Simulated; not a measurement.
# Cs₂Zn₃S₄ seen along its three axes

Cs₂Zn₃S₄ (space group Ibam, No. 72); a = 5.768 Å, b = 11.243 Å and c = 13.730 Å. The picture shows the structure after relaxing cell and atoms with PBEsol.

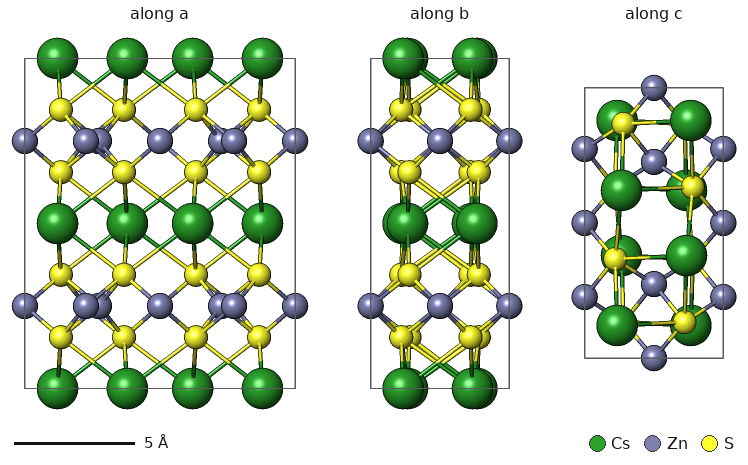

All three outlines are rectangles: b and c (11.24 by 13.73 Å) down a, a and c (5.77 by 13.73 Å) down b and a and b (5.77 by 11.24 Å) down c.

Atoms that lie behind one another merge in such a view: the 48 balls drawn show at 42 places down a, 34 places down b and 26 places down c.

The run says nothing on whether this crystal structure is the stable one.

Measured cost: 2.8 min on 4 threads of Arm Neoverse V2, shared host (cell relaxation, PBEsol, Cs2Zn3S4, 18 atoms, k-mesh 6×6×6, cutoff 420 eV).
